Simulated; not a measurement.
# How the atoms sit in Hf₃N₂

Hf₃N₂ (space group R3̄m, No. 166); a = 3.226 Å and c = 23.378 Å. The picture shows the structure after relaxing cell and atoms with PBE.

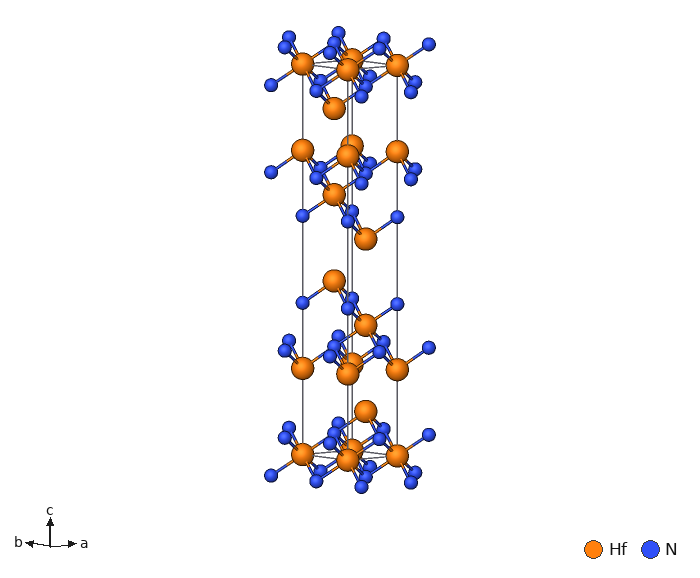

The frame is the conventional cell. Atoms beyond the cell are drawn where they complete the neighbours of those inside.

Of the 9 Hf atoms in the cell, 6 have three N neighbours, 2.30 Å away. The other 3 have six N neighbours, 2.27 Å away, at the corners of an octahedron. Each N is bound to six Hf. The bonds drawn link the atoms into layers; none run from one layer to the next.

The conventional cell holds 3 formula units in 210.7 Å³, which makes a density of 13.32 g/cm³. Whether Hf₃N₂ takes this structure at room conditions isn't tested here.

The run (cell relaxation, PBE, Hf3N2, 5 atoms, k-mesh 14×14×14, cutoff 420 eV) took 6.9 min on 1 thread of Arm Neoverse V2, shared host.
